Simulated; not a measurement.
# C6H3ClHf: single points with varied inputs, part 2 of 2

Gaussian basis; the settings change from run to run. The steps go on from the part before.

## Step 7: r2SCAN0/def2-mTZVPP

Set apart from the defaults: density fitting with def2-universal-jkfit, D3(BJ) dispersion, high accuracy, the search for lower states set to light.

Contents of in.yaml:

```yaml
crystal:
  periodic: [false, false, false]
  atoms:
    - {symbol: C, position_ang: [2.759827, -0.892624, -1.347522]}
    - {symbol: C, position_ang: [1.841817, -0.314723, -0.798938]}
    - {symbol: Hf, position_ang: [0.191062, 0.687549, 0.174782]}
    - {symbol: Cl, position_ang: [0.795126, 2.866721, 0.729503]}
    - {symbol: C, position_ang: [-0.340622, -0.411439, 1.960017]}
    - {symbol: C, position_ang: [-0.642800, -1.042906, 2.953791]}
    - {symbol: C, position_ang: [-1.505658, 0.707687, -1.166231]}
    - {symbol: C, position_ang: [-2.459286, 0.702163, -1.920032]}
    - {symbol: H, position_ang: [3.565527, -1.400777, -1.829344]}
    - {symbol: H, position_ang: [-0.908304, -1.598121, 3.826005]}
    - {symbol: H, position_ang: [-3.296698, 0.696461, -2.582022]}
basis:
  gaussian: {orbitals: def2-mTZVPP, fitting: {mean_field: def2-universal-jkfit}}
hamiltonian: {xc: {name: r2SCAN0}, dispersion: d3bj}
accuracy: high
scf: {lower_state_search: light}
output: {forces: true}
```

Launch:

```console
$ dft run in.yaml --threads 4 --pin off --events-out ev --progress --plain --max-ram 11315MiB
```

The program printed:

```text
Warning: the engine holds no damping parameters fitted to this dispersion correction and functional, so the run takes those fitted to r2scan0 beside the three-body term, which d3bj leaves out (hamiltonian.dispersion, under Limitations)
Functional definition: r2SCAN0
  name "r2SCAN0"
  cite "Bursch, Neugebauer, Ehlert & Grimme, J. Chem. Phys. 156, 134105 (2022) doi:10.1063/5.0086040"
  cite "Furness, Kaplan, Ning, Perdew & Sun, J. Phys. Chem. Lett. 11, 8208 (2020) doi:10.1021/acs.jpclett.0c02405"
  cite "Furness, Kaplan, Ning, Perdew & Sun, J. Phys. Chem. Lett. 11, 9248 (2020) doi:10.1021/acs.jpclett.0c03077"
  parent r2scan
  parameter a = 0.25
  parameter k0 = 0.174
  parameter k1 = 0.065
  parameter a1 = 4.9479
  exchange = (1 - a)*r2scan_x(k0 = k0, k1 = k1, a1 = a1) + a*exact_x
  correlation = r2scan_c
859 factors; integrals over basis functions are off by at most 1.3e-1 eV
mean field evaluation 1: about -20079.4370 eV, gradient 7.4e1 eV
mean field evaluation 2: about -20053.4627 eV, gradient 1.3e2 eV
mean field evaluation 4: about -20091.8043 eV, gradient 2.3e1 eV
mean field evaluation 8: about -20093.1665 eV, gradient 2.9e-1 eV
mean field evaluation 16: about -20093.1666 eV, gradient 3.9e-5 eV
mean field -20093.16664762 eV, -738.4102546624 hartree, gradient 4.1e-8 eV, S^2 0.000000; 0 other end points of the search recorded, 0 dependent functions left out
the calculation of the forces begins
reference -20093.16664843 eV, -738.4102546922 hartree; 34, 34 occupied and 158, 158 virtual orbitals, 859 factors
Total energy: -20093.28121005 eV, -738.4144647540 hartree
Atom 0 at     2.759827    -0.892624    -1.347522 Å, force    -0.113908     0.071005     0.067775 eV/Å
Atom 1 at     1.841817    -0.314723    -0.798938 Å, force     0.287486    -0.182453    -0.172361 eV/Å
Atom 2 at     0.191062     0.687549     0.174782 Å, force    -0.033010    -0.117479    -0.029997 eV/Å
Atom 3 at     0.795126     2.866721     0.729503 Å, force     0.046770     0.167339     0.042597 eV/Å
Atom 4 at    -0.340622    -0.411439     1.960017 Å, force    -0.095149    -0.199271     0.311417 eV/Å
Atom 5 at    -0.642800    -1.042906     2.953791 Å, force     0.037352     0.077498    -0.123329 eV/Å
Atom 6 at    -1.505658     0.707687    -1.166231 Å, force    -0.299428    -0.003078    -0.236760 eV/Å
Atom 7 at    -2.459286     0.702163    -1.920032 Å, force     0.118068    -0.000059     0.093135 eV/Å
Atom 8 at     3.565527    -1.400777    -1.829344 Å, force    -0.140512     0.088699     0.084038 eV/Å
Atom 9 at    -0.908304    -1.598121     3.826005 Å, force     0.046274     0.096784    -0.151951 eV/Å
Atom 10 at    -3.296698     0.696461    -2.582022 Å, force     0.146057     0.001015     0.115434 eV/Å
Dipole moment:    -0.102063    -0.367871    -0.093519 e Å
```

Run time: 4.9 s. Hardware: 4 threads of AMD EPYC 9R45, shared host.

Largest force 0.382 eV/Å, dipole 1.89 D.

## Step 8: PBE0/def2-SVP

Set apart from the defaults: atoms shaken by 0.03 Å, finite nuclei.

Contents of in.yaml:

```yaml
crystal:
  periodic: [false, false, false]
  atoms:
    - {symbol: C, position_ang: [2.724400, -0.953627, -1.357086]}
    - {symbol: C, position_ang: [1.843838, -0.333506, -0.782098]}
    - {symbol: Hf, position_ang: [0.176959, 0.746267, 0.134472]}
    - {symbol: Cl, position_ang: [0.815637, 2.841265, 0.732321]}
    - {symbol: C, position_ang: [-0.356161, -0.442749, 1.922706]}
    - {symbol: C, position_ang: [-0.629924, -1.052573, 2.989497]}
    - {symbol: C, position_ang: [-1.528627, 0.702515, -1.201575]}
    - {symbol: C, position_ang: [-2.457313, 0.748421, -1.925725]}
    - {symbol: H, position_ang: [3.552379, -1.359417, -1.817314]}
    - {symbol: H, position_ang: [-0.921529, -1.569665, 3.892883]}
    - {symbol: H, position_ang: [-3.319128, 0.719070, -2.537117]}
basis:
  gaussian: {orbitals: def2-SVP, nuclear_model: gaussian}
hamiltonian: {xc: {name: PBE0}}
output: {forces: true}
```

Launched as before.

The program printed:

```text
Functional definition: PBE0
  name "PBE0"
  cite "Adamo & Barone, J. Chem. Phys. 110, 6158 (1999) doi:10.1063/1.478522"
  cite "Perdew, Burke & Ernzerhof, Phys. Rev. Lett. 77, 3865 (1996) doi:10.1103/PhysRevLett.77.3865"
  parent pbe
  parameter a = 0.25
  parameter kappa = 0.804
  parameter beta = 0.06672455060314922
  exchange = (1 - a)*pbe_x(kappa = kappa, mu = beta*pi^2/3) + a*exact_x
  correlation = pbe_c(beta = beta)
1511 factors; integrals over basis functions are off by at most 1.2e-3 eV
mean field evaluation 1: about -20063.8182 eV, gradient 6.4e1 eV
mean field evaluation 2: about -20027.6708 eV, gradient 1.4e2 eV
mean field evaluation 4: about -20074.0964 eV, gradient 2.4e1 eV
mean field evaluation 8: about -20075.5700 eV, gradient 4.6e-1 eV
mean field evaluation 16: about -20075.8619 eV, gradient 5.8e-4 eV
mean field -20075.86188079 eV, -737.7743162112 hartree, gradient 1.2e-5 eV, S^2 0.000000; 0 other end points of the search recorded, 0 dependent functions left out
the calculation of the forces begins
reference -20075.86193556 eV, -737.7743182237 hartree; 34, 34 occupied and 115, 115 virtual orbitals, 1511 factors
Total energy: -20075.86193556 eV, -737.7743182237 hartree
Atom 0 at     2.724400    -0.953627    -1.357086 Å, force    -0.980970     0.901763     0.736478 eV/Å
Atom 1 at     1.843838    -0.333506    -0.782098 Å, force    -0.809833     0.420581     0.298400 eV/Å
Atom 2 at     0.176959     0.746267     0.134472 Å, force    -0.208883    -2.098264     0.230107 eV/Å
Atom 3 at     0.815637     2.841265     0.732321 Å, force     0.333289     1.247580     0.302863 eV/Å
Atom 4 at    -0.356161    -0.442749     1.922706 Å, force    -0.422486    -0.916395     1.955607 eV/Å
Atom 5 at    -0.629924    -1.052573     2.989497 Å, force     0.447108     1.362913    -2.360200 eV/Å
Atom 6 at    -1.528627     0.702515    -1.201575 Å, force     4.397758     0.052600     3.294594 eV/Å
Atom 7 at    -2.457313     0.748421    -1.925725 Å, force    -3.826481    -0.004359    -2.825857 eV/Å
Atom 8 at     3.552379    -1.359417    -1.817314 Å, force     1.581528    -1.071420    -0.993257 eV/Å
Atom 9 at    -0.921529    -1.569665     3.892883 Å, force     0.109172     0.020603    -0.091861 eV/Å
Atom 10 at    -3.319128     0.719070    -2.537117 Å, force    -0.620202     0.084399    -0.546874 eV/Å
Dipole moment:    -0.110960    -0.174483    -0.109196 e Å
```

Run time: 1.4 s. Hardware: 4 threads of AMD EPYC 9R45, shared host.

Largest force 5.495 eV/Å, dipole 1.12 D.

## Step 9: RPBE/ANO-RCC-VTZP

This run has atoms shaken by 0.15 Å, finite nuclei, D3(BJ) dispersion.

Contents of in.yaml:

```yaml
crystal:
  periodic: [false, false, false]
  atoms:
    - {symbol: C, position_ang: [2.439579, -1.058527, -1.439972]}
    - {symbol: C, position_ang: [1.773222, -0.489517, -0.521825]}
    - {symbol: Hf, position_ang: [-0.095648, 0.724625, 0.257628]}
    - {symbol: Cl, position_ang: [0.859222, 2.937844, 0.920762]}
    - {symbol: C, position_ang: [-0.408954, -0.508585, 1.931773]}
    - {symbol: C, position_ang: [-0.627721, -0.919110, 3.031669]}
    - {symbol: C, position_ang: [-1.407653, 0.930984, -1.022310]}
    - {symbol: C, position_ang: [-2.524854, 0.927245, -1.988484]}
    - {symbol: H, position_ang: [3.203483, -1.412452, -1.840732]}
    - {symbol: H, position_ang: [-1.145159, -1.533090, 3.713876]}
    - {symbol: H, position_ang: [-3.339723, 0.983121, -2.370796]}
basis:
  gaussian: {orbitals: ANO-RCC-VTZP, nuclear_model: gaussian}
hamiltonian: {xc: {name: RPBE}, dispersion: d3bj}
output: {forces: true}
```

Same command.

The program printed:

```text
Functional definition: RPBE
  name "RPBE"
  cite "Hammer, Hansen & Nørskov, Phys. Rev. B 59, 7413 (1999) doi:10.1103/PhysRevB.59.7413"
  cite "Perdew, Burke & Ernzerhof, Phys. Rev. Lett. 77, 3865 (1996) doi:10.1103/PhysRevLett.77.3865"
  parameter kappa = 0.804
  parameter beta = 0.06672455060314922
  exchange = rpbe_x(kappa = kappa, mu = beta*pi^2/3)
  correlation = pbe_c(beta = beta)
2679 factors; their error is unknown
mean field evaluation 1: about -429126.8888 eV, gradient 1.1e2 eV
mean field evaluation 2: about -428814.6826 eV, gradient 4.0e2 eV
mean field evaluation 4: about -429121.9200 eV, gradient 9.7e1 eV
mean field evaluation 8: about -429147.4038 eV, gradient 6.8e0 eV
mean field evaluation 16: about -429147.4655 eV, gradient 4.3e-2 eV
mean field -429147.46554944 eV, -15770.8784723423 hartree, gradient 6.2e-5 eV, S^2 0.000000; 0 other end points of the search recorded, 0 dependent functions left out
the calculation of the forces begins
reference -429147.46562256 eV, -15770.8784750291 hartree; 64, 64 occupied and 296, 296 virtual orbitals, 2679 factors
Total energy: -429149.53039240 eV, -15770.9543539213 hartree
Relativity: scalar
Atom 0 at     2.439579    -1.058527    -1.439972 Å, force    -7.363270     4.483397     6.229017 eV/Å
Atom 1 at     1.773222    -0.489517    -0.521825 Å, force    -0.869164    -0.029834    -1.936446 eV/Å
Atom 2 at    -0.095648     0.724625     0.257628 Å, force     9.489239     0.088246     5.006573 eV/Å
Atom 3 at     0.859222     2.937844     0.920762 Å, force    -0.868504    -1.548851    -0.481092 eV/Å
Atom 4 at    -0.408954    -0.508585     1.931773 Å, force     0.346135     1.512591    -2.940927 eV/Å
Atom 5 at    -0.627721    -0.919110     3.031669 Å, force    -1.164042    -1.590584     2.346164 eV/Å
Atom 6 at    -1.407653     0.930984    -1.022310 Å, force   -14.050859     0.530757   -12.666313 eV/Å
Atom 7 at    -2.524854     0.927245    -1.988484 Å, force    18.027377    -0.553509    12.297068 eV/Å
Atom 8 at     3.203483    -1.412452    -1.840732 Å, force     6.372457    -3.273863    -3.942958 eV/Å
Atom 9 at    -1.145159    -1.533090     3.713876 Å, force     0.029278    -0.258337     1.144139 eV/Å
Atom 10 at    -3.339723     0.983121    -2.370796 Å, force    -9.948648     0.639986    -5.055226 eV/Å
Dipole moment:    -0.917891    -0.283094    -0.321935 e Å
```

It took 8.5 s on 4 threads of AMD EPYC 9R45, shared host; peak memory 1.5 GiB.

Largest force 21.829 eV/Å, dipole 4.87 D.

## Step 10: The runs in one table

| level | charge | multiplicity | geometry | functions | energy (eV) | time |
| --- | --- | --- | --- | --- | --- | --- |
| PBEsol/ANO-RCC-VTZP | 0 | 1 | relaxed | 360 | -428996.280 | 6 s |
| B2GP-PLYP/def2-mTZVPP | 0 | 1 | relaxed | 192 | -20082.422 | 5.5 s |
| B97/x2c-TZVPPall | 0 | 3 | relaxed | 367 | -429187.508 | 5 min |
| r2SCAN/def2-SVP | 0 | 1 | relaxed | 149 | -20084.545 | 1.6 s |
| r2SCAN50/def2-TZVPD | 0 | 1 | relaxed | 338 | -20092.160 | 7.5 s |
| r2SCAN0/def2-mTZVPP | 0 | 1 | relaxed | 192 | -20093.281 | 4.9 s |
| PBE0/def2-SVP | 0 | 1 | shaken | 149 | -20075.862 | 1.4 s |
| RPBE/ANO-RCC-VTZP | 0 | 1 | shaken | 360 | -429149.530 | 8.5 s |

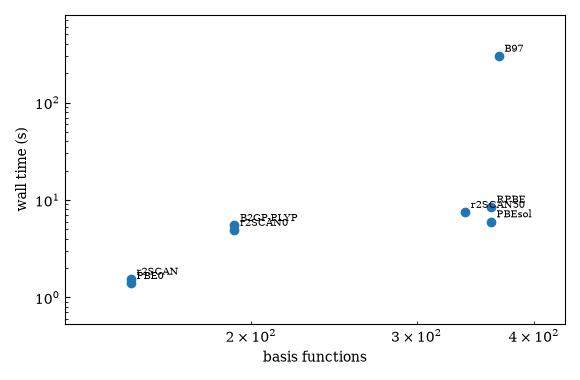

Wall time against the number of basis functions (shared host).

## Step 11: Summary of results

This closing draws on all 2 parts.

| quantity | value |
| --- | --- |
| runs | 8 |
| quickest | PBE0/def2-SVP, 1.4 s |
| slowest | B97/x2c-TZVPPall, 5 min |
| spread of total energies, same state and geometry | 408913.9 eV |
| dipole, same state and geometry | 1.82 to 1.98 D |

B97/x2c-TZVPPall took 215 times as long as PBE0/def2-SVP. The jobs differ in tasks and options as well as level. Total energies at one charge and spin differ by 408914 eV between levels, so only differences within one level mean anything. Some of these runs are scalar-relativistic and others not, which shifts the totals of all-electron atoms past neon by several eV an atom and more; core potentials, where a basis has them, take the core out of the total altogether. At the PBE0-D4/def2-TZVP geometry and in the same state, the sound runs without point charges leave forces up to 1.51 eV/Å (r2SCAN/def2-SVP), against 21.8 eV/Å where the atoms were moved. At that geometry and state the dipole changes by 9 % between the lowest and highest value.
